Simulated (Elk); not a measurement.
# Li₂O: which peaks come from the k-mesh?

Li₂O, cubic, space group Fm3̄m (No. 225); a = 4.610 Å. Two runs with PBE in Elk differ in the mesh of k-points alone. The plot shows ε₂, with Lorentzian lines of 0.30 eV full width.

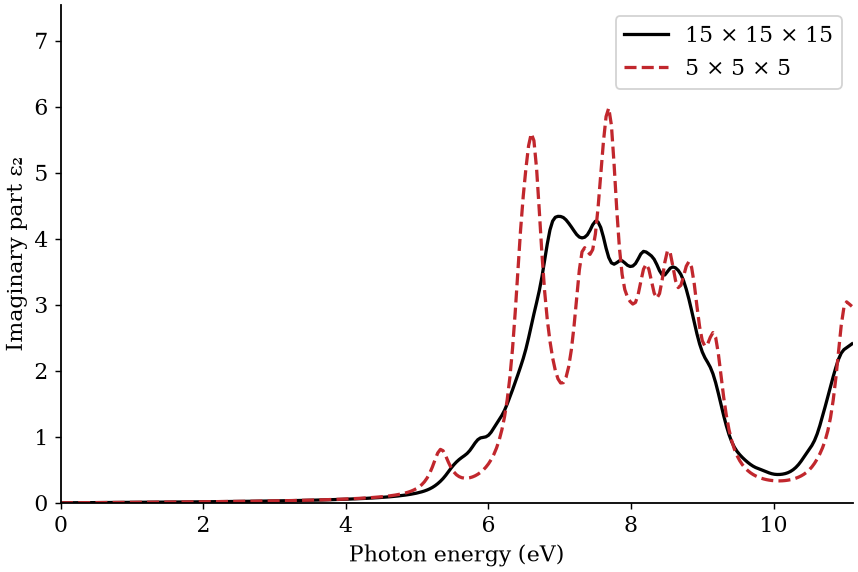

The two curves differ by up to 49 % of the tallest peak. The coarse mesh has peaks at 6.6 and 7.7 eV where the fine one gives less than two thirds of the height. With few points each transition shows as a line of its own, so such peaks belong largely to the sampling, not to the crystal. The dielectric constant ε∞ is less sensitive: 2.95 on the coarse mesh and 2.94 on the fine one.

Values given without a source come from calculations.

Wall times in the study that this comes from, which may hold more runs than are used here (Elk, PBE, LAPW, Li2O, 3 atoms):

| run | k-mesh | hardware | wall time |
| --- | --- | --- | --- |
| SCF | 5×5×5 | 4 threads of Arm Neoverse N1, shared host | 9.8 s |
| independent-particle spectrum | 5×5×5 | 4 threads of Arm Neoverse N1, shared host | 0.94 s |
| SCF | 15×15×15 | 4 threads of Arm Neoverse N1, overloaded host | 53 s |
| independent-particle spectrum | 15×15×15 | 4 threads of Arm Neoverse N1, shared host | 9.9 s |

Each time is that of one step. Some steps read the files of earlier runs, which need not all be listed here.
